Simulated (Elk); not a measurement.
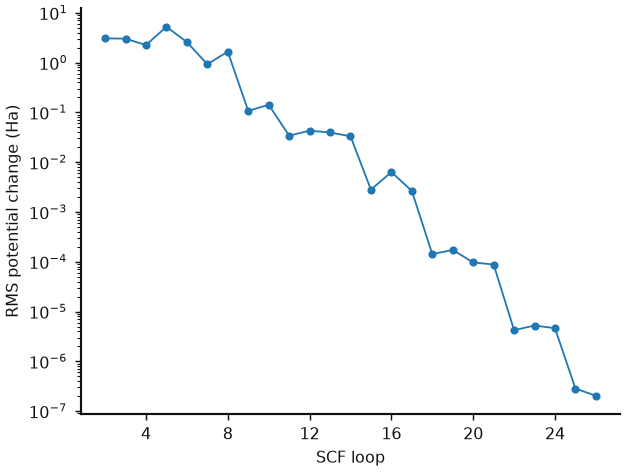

The plot shows the SCF loops of a calculation: RMS potential change. The target for the potential change is 10⁻⁶ Ha, and the program also tests an averaged energy change.

- system: HoSb (Fm-3m, 2 atoms in the cell)
- method: DFT, PBE, all-electron APW+lo, Dirac cores, scalar-relativistic bands in Elk 11.2.3, patched build; R·Gmax 8, smearing of 0.054 eV, 9×9×9 k-mesh, collinear spins

**Was self-consistency reached?**

The run converged; it took 26 loops. The potential change falls unevenly and jumps up by a factor of two or more twice on the way down. One closing loop follows, which isn't drawn. The state reached needn't be the lowest one.

**What is the potential change at the start and at the end?**

It starts near 3 and ends near 2 × 10⁻⁷ Ha.

Cost: the Elk run behind this (2 atoms in its input) took 2.6 min of wall time on one thread of Arm Neoverse V1. Launch command: `OMP_NUM_THREADS=1 elk`. The host was shared with other jobs.
